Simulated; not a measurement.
# TiO2 (model structure): what the settings do to the optical spectrum

How far do the settings move the optical read-outs of TiO2 (model structure)? The cell was made here by substitution or stacking, whether or not such a phase is known.

Method: DFT, PBE, plane-wave PAW, default files, scalar-relativistic, independent-particle optical response without local fields.

### 1. Starting point

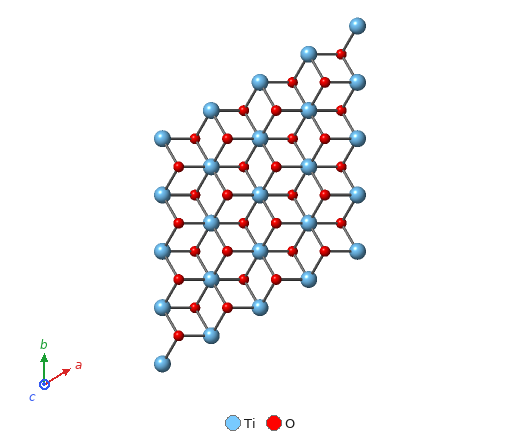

The cell as given, from above (titanium blue, oxygen red). 4×4×1 cells are drawn. Some periodic images of atoms are drawn too.

The cell holds 3 atoms: 1 Ti and 2 O. Cell: a = 2.775 Å, b = 2.775 Å, c = 28.346 Å, α = 90.0°, β = 90.0°, γ = 60.0°. All S replaced by O in a single layer of TiS2. Vacuum lies along c. The height across the vacuum is the one that the program set for its solve, not the one typed.

### 2. Relaxation

Spectra hang on bond lengths, so the cell is first brought to its minimum.

This step: DFT, PBE, plane-wave PAW, default files, scalar-relativistic, relaxation.

File input.yaml:

```yaml
crystal:
  lattice:
    - [2.77477585, 0.0, 0.0]
    - [1.3874938, 2.40296524, 0.0]
    - [0.0, 0.0, 18.80506101]
  atoms:
    - { symbol: Ti, position: [0.0, 0.0, 0.50006882] }
    - { symbol: O, position: [0.33278501, 0.33278501, 0.56043207] }
    - { symbol: O, position: [0.66604039, 0.66604039, 0.43956793] }
  periodic: [true, true, false]
kpoints:
  mp_grid: { grid: [11, 11, 1] }
scf:
  occupations: { method: fermi_dirac, width: 0.05 }
hamiltonian:
  xc: pbe
  pseudopotentials: { kind: paw }
output:
  forces: true
  stress: true
relax:
  f_tol: 0.02
  max_steps: 50
  cell: {}
```

The run is started by

```console
> dft run input.yaml --threads 4 --pin off --max-ram 8192MiB --backend cpu --events-out ev --progress --plain --runs-dir out
```

Numbers of over 12 decimals in the logs are rounded to 6 here.

The log of the run:

```text
[...]
F+E_penalty+E_count = -3638.31844958 eV   max|allowed force component| = 2.551e-3 eV/Å   (the final SCF, on the basis selected at the relaxed cell)
  cell:  # Å, volume = 219.3455 Å³
    - [2.989202, -6.665181099736712e-5, 0]
    - [1.494657, 2.588692, 0]
    - [0, 0, 28.345715]
  atoms:
    - { symbol: Ti, position: [-0.000350987, -0.000350987, 0.331725] }
    - { symbol: O, position: [0.332925, 0.332925, 0.365769] }
    - { symbol: O, position: [0.666252, 0.666252, 0.297679] }
[key lines of the parts left out:]
SCF converged after 9 iterations
Free energy (F): -3638.318450 eV
Fermi energy:    -6.896014 eV
P = ½ c Tr σ = 0.0088 N/m
```

Run time: 17 s. Hardware: 4 threads of Intel Xeon Platinum 8488C (Sapphire Rapids), shared host; peak memory 0.58 GiB; 65 s of CPU time.

With the open boundary the program solves in a cell lengthened to 28.3 Å along the normal; volumes below are of that cell.

Relaxation path:

```csv
step,energy less that of the first step (eV),largest force component (eV/Å),volume (Å³)
1,0.0000,1.8303,189.00
2,-0.6294,0.2650,207.80
3,-0.6757,0.0743,214.97
4,-0.6749,0.1466,217.17
5,-0.6765,0.0036,216.62
6*,-0.7296,0.0044,216.62
7,-0.7317,0.0022,219.01
8,-0.7315,0.0026,219.35
9*,-0.7335,0.0026,219.35
```

Relaxation steps marked * repeat the geometry before them on a plane-wave basis chosen anew for their cell, so energy and pressure can jump there.

The run keeps the 2 symmetry operations that it works with, so distortions that break them were not tested.

```csv
cell as run,before,after,change
a (Å),2.775,2.989,+7.7 %
b (Å),2.775,2.989,+7.7 %
```

The atoms that moved most (Å, along periodic axes as changes of fractional coordinates times the final cell, across vacuum about the mean position):

```csv
atom,dx,dy,dz,length
O3,0.001,0.001,0.172,0.172
O2,0.001,0.000,-0.171,0.171
```

Final coordinates:

```xyz
3
Lattice="2.9892 -0.0001 0.0000 1.4947 2.5887 0.0000 0.0000 0.0000 28.3457" Properties=species:S:1:pos:R:3
Ti   -0.0016   -0.0009    9.4030
O     1.4928    0.8618   10.3680
O     2.9874    1.7247    8.4379
```

The relaxation ends with a largest force component of 0.0026 eV/Å.

### 3. Spectrum

With the density converged, the vertical transitions are summed over the zone.

This step: DFT, PBE, plane-wave PAW, default files, scalar-relativistic, independent-particle optical response without local fields.

File input.yaml:

```yaml
crystal:
  lattice:
    - [2.9892020746, -6.66518e-05, 0.0]
    - [1.4946573733, 2.5886924081, 0.0]
    - [0.0, 0.0, 16.93]
  atoms:
    - { symbol: Ti, position: [-0.0003509873, -0.0003509873, 0.500001975] }
    - { symbol: O, position: [0.3329245625, 0.3329245625, 0.5570009524] }
    - { symbol: O, position: [0.6662518248, 0.6662518248, 0.4429990476] }
kpoints:
  mp_grid: { grid: [10, 10, 1] }
scf:
  occupations: { method: fixed }
hamiltonian:
  xc: pbe
  pseudopotentials: { kind: paw }
output:
  optics:
    e_range: [0, 12]
    de: 0.05
    sigma: 0.1
    nscf_kmesh: { grid: [18, 18, 1] }
    bands: { spectra_wanted_up_to: 12 }
```

The log of the run:

```text
[...]
Crystal: 3 atoms, lattice volume = 131.008 Å³
Basis set: ecut = 420 eV, 2481 PW (Γ)
Bands: 16, of which v1, the nominal top of the filled ones, is band 12 counted from 1 (11 counted from 0)
[...]
k-points: 31 of 100 (time reversal used)
[...]
SCF 1 converged in 11 iterations: F = -3638.318366 eV  dr2 = 3.07e-12
[...]
SCF converged after 11 iterations
Free energy (F): -3638.318366 eV
[...]
Fermi energy:    -4.307969 eV
[...]
(head of the table of spectra)
# eps_inf(xx yy zz) = 2.709693 2.709716 1.909358
# eps_inf_bands = all
# eps_inf_summed_bands(xx yy zz) = 2.617089 2.617114 1.789172
# eps_inf_completed(xx yy zz) = 2.709693 2.709716 1.909358
# k_sum = mesh_cells
# eps2_relative_error = 0.0009
# eps_inf_relative_error = 0.0043
# f_sum_n_eff(xx yy zz) = 9.825007 9.825082 8.312865 of n_electrons = 24.000000
# f_sum_n_eff_momentum_only(xx yy zz) = 8.304528 8.304582 7.116502
# n_bands = 26
# n_bands_set_by = photon_energy
# valid_up_to_ev = 15.509202
# evaluated_top_ev = 74.150000
# all_electron_strengths = true
# band_completion = completed
# lanczos_steps = 16
# wanted_up_to_ev = 12.000000
# change_inside_cells = 0.0044 (estimated)
```

The job ended after 17 s (4 threads; peak memory 0.95 GiB).

This step gave:

* static polarisability along x: 2.303 Å
* onset (0.5 % absorbance, or the direct gap if higher): 2.891 eV
* strongest absorbance peak: 7.162 eV
* peak absorbance: 18.14 %
* least direct gap on the mesh: 2.891 eV
* bands summed: 26
* spectra valid up to: 15.51 eV
* program's estimate of the k-sum error in Im epsilon: 0.09 %
* electrons in the f-sum: 9.825

The absorbance of the free sheet, E ∥ x or y has structure finer than the step of the table below, so its rows give means over 0.5 eV, whole bins alone (the curve runs from 0 to 12 eV). Peaks (eV: height): 3.70: 7.13, 4.40: 12.9, 5.50: 9.51, 6.05: 16.6, 7.15: 18.1, 7.95: 15.8, 9.75: 8.30.

The absorbance of the free sheet, E ∥ x or y by photon energy; means over each step:

```csv
photon energy (eV),"absorbance of the free sheet, E ∥ x or y (%)"
2.0,0
2.5,0.00473
3.0,2.66
3.5,6.04
4.0,5.63
4.5,10.1
5.0,6.99
5.5,6.93
6.0,10.8
6.5,13.0
7.0,16.4
7.5,10.8
8.0,10.9
8.5,4.56
9.0,4.38
9.5,4.48
10.0,3.43
10.5,1.36
11.0,1.14
11.5,1.06
```

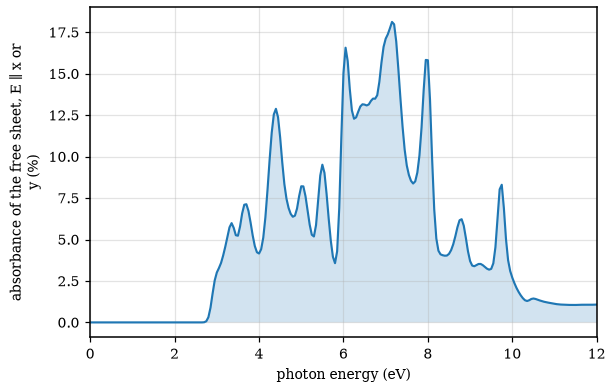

Absorbance of the free sheet, E ∥ x or y, plotted against photon energy.

### 4. Functional PBEsol

Another local or semilocal functional on the same cell shows how much of the result is the choice of functional.

This step: DFT, PBEsol, plane-wave PAW, default files, scalar-relativistic, independent-particle optical response without local fields.

input.yaml, as its differences from that of step 3:

```diff
@@ -14,3 +14,3 @@
 hamiltonian:
-  xc: pbe
+  xc: pbesol
   pseudopotentials: { kind: paw }
```

The log of the run:

```text
[...]
Crystal: 3 atoms, lattice volume = 131.008 Å³
Basis set: ecut = 420 eV, 2481 PW (Γ)
Bands: 16, of which v1, the nominal top of the filled ones, is band 12 counted from 1 (11 counted from 0)
[...]
k-points: 31 of 100 (time reversal used)
[...]
SCF 1 converged in 11 iterations: F = -3599.396041 eV  dr2 = 6.00e-12
[...]
SCF converged after 11 iterations
Free energy (F): -3599.396041 eV
[...]
Fermi energy:    -4.367702 eV
[...]
(head of the table of spectra)
# eps_inf(xx yy zz) = 2.732754 2.732777 1.912994
# eps_inf_bands = all
# eps_inf_summed_bands(xx yy zz) = 2.641973 2.641997 1.792527
# eps_inf_completed(xx yy zz) = 2.732754 2.732777 1.912994
# k_sum = mesh_cells
# eps2_relative_error = 0.0009
# eps_inf_relative_error = 0.0043
# f_sum_n_eff(xx yy zz) = 9.968574 9.968652 8.368072 of n_electrons = 24.000000
# f_sum_n_eff_momentum_only(xx yy zz) = 8.459451 8.459508 7.194931
# n_bands = 26
# n_bands_set_by = photon_energy
# valid_up_to_ev = 15.552852
# evaluated_top_ev = 73.850000
# all_electron_strengths = true
# band_completion = completed
# lanczos_steps = 16
# wanted_up_to_ev = 12.000000
# change_inside_cells = 0.0043 (estimated)
```

Run time: 17 s. Hardware: 4 threads; peak memory 0.95 GiB; 66 s of CPU time.

Read-outs, printed or worked out from the files:

```
static polarisability along x                         : 2.334 Å
onset (0.5 % absorbance, or the direct gap if higher) : 2.865 eV
strongest absorbance peak                             : 7.213 eV
peak absorbance                                       : 17.94 %
least direct gap on the mesh                          : 2.865 eV
spectra valid up to                                   : 15.55 eV
electrons in the f-sum                                : 9.969
```

The absorbance of the free sheet has structure finer than the step of the table below, so its rows give means over 0.5 eV, whole bins alone (the curve runs from 0 to 12 eV). Peaks (eV: height): base run 3.70: 7.13, 4.40: 12.9, 5.50: 9.51, 6.05: 16.6, 7.15: 18.1, 7.95: 15.8, 9.75: 8.30; functional PBEsol 3.65: 7.15, 4.40: 13.0, 5.50: 9.45, 6.10: 16.6, 7.20: 17.9, 8.05: 16.1, 9.80: 8.24.

The runs together. The absorbance of the free sheet by photon energy; means over each step:

```csv
photon energy (eV),base run (%),functional PBEsol (%)
2.0,0,0
2.5,0.00473,0.0114
3.0,2.66,2.92
3.5,6.04,6.10
4.0,5.63,5.77
4.5,10.1,10.2
5.0,6.99,7.00
5.5,6.93,6.96
6.0,10.8,10.3
6.5,13.0,13.0
7.0,16.4,15.9
7.5,10.8,11.6
8.0,10.9,11.4
8.5,4.56,4.37
9.0,4.38,4.81
9.5,4.48,3.77
10.0,3.43,4.53
10.5,1.36,1.58
11.0,1.14,1.19
11.5,1.06,1.08
```

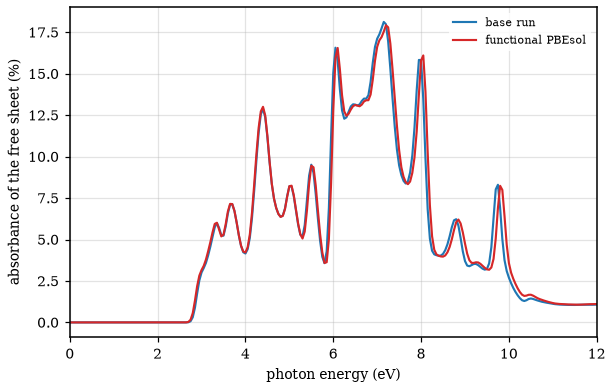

Absorbance of the free sheet against photon energy.

The static polarisability goes from 2.30 to 2.33 Å, the least direct gap goes from 2.89 to 2.87 eV, the onset goes from 2.89 to 2.87 eV and the strongest peak goes from 7.16 to 7.21 eV, at about the same cost.

### 5. Sum at the mesh points, 18×18×1

How good is the plain sum over mesh points?

This step: DFT, PBE, plane-wave PAW, default files, scalar-relativistic, independent-particle optical response without local fields.

input.yaml, as its differences from that of step 4:

```diff
@@ -14,3 +14,3 @@
 hamiltonian:
-  xc: pbesol
+  xc: pbe
   pseudopotentials: { kind: paw }
@@ -22,2 +22,3 @@
     nscf_kmesh: { grid: [18, 18, 1] }
+    kdotp_interpolation: "off"
     bands: { spectra_wanted_up_to: 12 }
```

The log of the run:

```text
[...]
Crystal: 3 atoms, lattice volume = 131.008 Å³
Basis set: ecut = 420 eV, 2481 PW (Γ)
Bands: 16, of which v1, the nominal top of the filled ones, is band 12 counted from 1 (11 counted from 0)
[...]
k-points: 31 of 100 (time reversal used)
[...]
SCF 1 converged in 11 iterations: F = -3638.318366 eV  dr2 = 3.07e-12
[...]
SCF converged after 11 iterations
Free energy (F): -3638.318366 eV
[...]
Fermi energy:    -4.307969 eV
[...]
(head of the table of spectra)
# eps_inf(xx yy zz) = 2.709025 2.709047 1.908926
# eps_inf_bands = all
# eps_inf_summed_bands(xx yy zz) = 2.616422 2.616445 1.788733
# eps_inf_completed(xx yy zz) = 2.709025 2.709047 1.908926
# k_sum = mesh_points (output.optics.kdotp_interpolation: off)
# eps_inf_relative_error = 0.0046
# f_sum_n_eff(xx yy zz) = 9.818232 9.818305 8.305768 of n_electrons = 24.000000
# f_sum_n_eff_momentum_only(xx yy zz) = 8.298470 8.298522 7.109371
# n_bands = 26
# n_bands_set_by = photon_energy
# valid_up_to_ev = 15.509202
# evaluated_top_ev = 74.100000
# all_electron_strengths = true
# band_completion = completed
# lanczos_steps = 13
# wanted_up_to_ev = 12.000000
```

Elapsed: 11 s, on 4 threads; peak memory 0.76 GiB; 40 s of CPU time.

This step gave:

| Quantity | Value |
| --- | --- |
| static polarisability along x | 2.302 Å |
| least direct gap on the mesh | 2.891 eV |
| spectra valid up to | 15.51 eV |
| electrons in the f-sum | 9.818 |

The sum runs over mesh points 0.13 Å⁻¹ apart with no interpolation, so peaks are partly noise of the mesh and static values carry its error.

The absorbance of the free sheet has structure finer than the step of the table below, so its rows give means over 0.5 eV, whole bins alone (the curve runs from 0 to 12 eV). Peaks (eV: height): base run 3.70: 7.13, 4.40: 12.9, 5.50: 9.51, 6.05: 16.6, 7.15: 18.1, 7.95: 15.8, 9.75: 8.30; sum at the mesh points, 18×18×1 3.65: 8.43, 4.40: 12.7, 5.05: 8.58, 5.50: 9.42, 6.05: 16.4, 7.20: 18.2, 8.00: 15.6.

The runs together. Absorbance of the free sheet against photon energy; means over each step:

```csv
photon energy (eV),base run (%),"sum at the mesh points, 18×18×1 (%)"
2.0,0,0
2.5,0.00473,0.00853
3.0,2.66,2.67
3.5,6.04,6.18
4.0,5.63,5.53
4.5,10.1,10.1
5.0,6.99,6.90
5.5,6.93,6.93
6.0,10.8,10.9
6.5,13.0,13.0
7.0,16.4,16.4
7.5,10.8,10.8
8.0,10.9,11.0
8.5,4.56,4.55
9.0,4.38,4.33
9.5,4.48,4.50
10.0,3.43,3.47
10.5,1.36,1.34
11.0,1.14,1.16
11.5,1.06,1.02
```

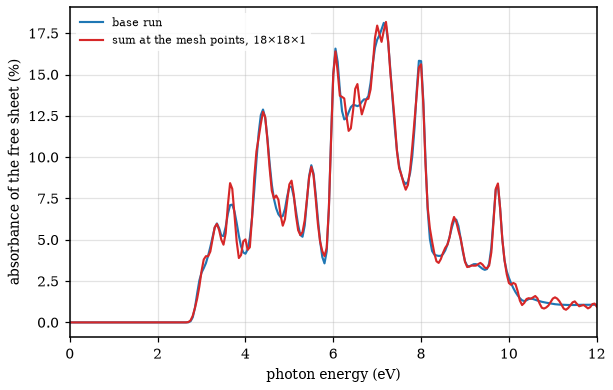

Absorbance of the free sheet against photon energy.

The static polarisability stays at 2.30 Å and the least direct gap stays at 2.89 eV, in 62 % of the base run's time.

### 6. A changed input

In this try the input is made faulty on purpose, to show what that does.

input.yaml, as its differences from that of step 5:

```diff
@@ -13,2 +13,3 @@
   occupations: { method: fixed }
+  max_iter: 60
 hamiltonian:
@@ -20,5 +21,4 @@
     de: 0.05
-    sigma: 0.1
+    sigma: 1.5
     nscf_kmesh: { grid: [18, 18, 1] }
-    kdotp_interpolation: "off"
     bands: { spectra_wanted_up_to: 12 }
```

The log of the run:

```text
[...]
Crystal: 3 atoms, lattice volume = 131.008 Å³
Basis set: ecut = 420 eV, 2481 PW (Γ)
Bands: 16, of which v1, the nominal top of the filled ones, is band 12 counted from 1 (11 counted from 0)
Symmetry: 2 space group operations
[...]
k-points: 31 of 100 (time reversal used)
[...]
SCF iter   1: F=—  HF=-3638.318884 eV  |F-HF|=—  |Δ(HF+E_count)|=         —  Δρ=2.81e-3  dr2=4.14e-3  ethr=1.77e-3  ⟨swp⟩=4.6  Hψ=2509  notcnv=0  defer=36
[...]
SCF iter  11: F=-3638.318366 eV  HF=-3638.318366 eV  |F-HF|=2.73e-12  |Δ(HF+E_count)|=  1.09e-11  Δρ=6.23e-8  dr2=3.07e-12  ethr=1.00e-12  ⟨swp⟩=6.2  Hψ=1732  notcnv=0
SCF 1 converged in 11 iterations: F = -3638.318366 eV  dr2 = 3.07e-12
[...]
NSCF: frozen V_eff on 91 k-points
[...]
output.optics: what the bands over the 36 summed would add to eps1, eps2 and the energy-loss function is held between a lower and an upper bound (9 Lanczos steps). eps1, eps2 and their loss function (loss_summed_bands) are given on every row as the summed bands alone make them. Along an axis, on a row where the two bounds hold the loss function to about 1 % of the greater of itself and 0.5 % of |1/eps|, its cell (loss_completed) is given, with the completed eps1 and eps2 that it is formed of (a cell that is left empty reads nan in the table and null in the record). The two bounds hold it so along every axis on all 241 rows up to 12.000 eV. [rest of the remark cut]
SCF converged after 11 iterations
Free energy (F): -3638.318366 eV
[...]
Internal energy: -3638.318366 eV  (E = F + TS)
E sigma→0 (E₀):  -3638.318366 eV
Fermi energy:    -4.307969 eV
[...]
--- Band table (eV; the first three rows and the last of 31) ---
  k-point 0: bands = [... 8 lower, -7.9149, -4.9425, -4.4783, -4.4783, -1.5876, -1.5876, 0.1183, 2.5946]
  k-point 1: bands = [... 8 lower, -7.7941, -4.9962, -4.7129, -4.6927, -1.4538, -1.3569, 0.0787, 2.2572]
  k-point 2: bands = [... 8 lower, -7.4398, -5.9538, -5.1106, -4.3959, -1.2620, -0.9186, -0.0582, 1.7531]
  k-point 30: bands = [... 8 lower, -6.8405, -5.9812, -5.5020, -4.9420, -1.3409, -0.5539, -0.4836, 2.0290]
```

Elapsed: 17 s, on 4 threads; peak memory 1 GiB.

The column dr2 measures how far the density is from self-consistency, as an energy; F and HF (Harris–Foulkes) agree once it is small.

The run finished. A setting was moved off its sound value on purpose, so it serves as a test and not as the result.

The fault put into the input: lines several electronvolts wide (output.optics.sigma = 1.5).

The base run's input doesn't have this fault.

The static polarisability goes from 2.30 to 2.44 Å, the least direct gap stays at 2.89 eV and the strongest peak goes from 7.16 to 6.96 eV, at about the same cost. The lines are 1.5 eV wide here and 0.1 eV there, which moves peaks by itself.

The absorbance of the free sheet has structure finer than the step of the table below, so its rows give means over 0.5 eV, whole bins alone (the curve runs from 0 to 12 eV). Peaks (eV: height): sound run 3.70: 7.13, 4.40: 12.9, 5.50: 9.51, 6.05: 16.6, 7.15: 18.1, 7.95: 15.8, 9.75: 8.30; this run 6.95: 11.7.

The runs together. Absorbance of the free sheet against photon energy; means over each step:

```csv
photon energy (eV),sound run (%),this run (%)
0.5,0,0.00971
1.0,0,0.0597
1.5,0,0.227
2.0,0,0.644
2.5,0.00473,1.45
3.0,2.66,2.67
3.5,6.04,4.17
4.0,5.63,5.69
4.5,10.1,7.03
5.0,6.99,8.20
5.5,6.93,9.33
6.0,10.8,10.4
6.5,13.0,11.3
7.0,16.4,11.6
7.5,10.8,11.1
8.0,10.9,9.85
8.5,4.56,8.14
9.0,4.38,6.38
9.5,4.48,4.86
10.0,3.43,3.65
10.5,1.36,2.72
11.0,1.14,2.05
11.5,1.06,1.66
```

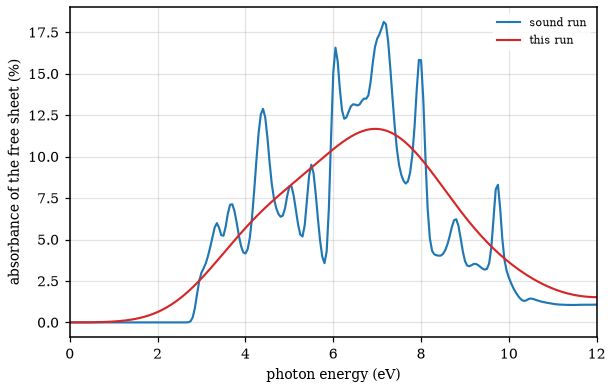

Absorbance of the free sheet, plotted against photon energy.

(Continued in part 2 of 2.)

[Logs are printed without paths, hosts, clocks, repeated set-up lines and the standing remarks that a program may print on its own settings, such as how far it seeks lower states.]

[Hosts, paths, dates, database ids (printed as entryN), source tags and the programs' standing remarks are cut or masked in the printed files.]
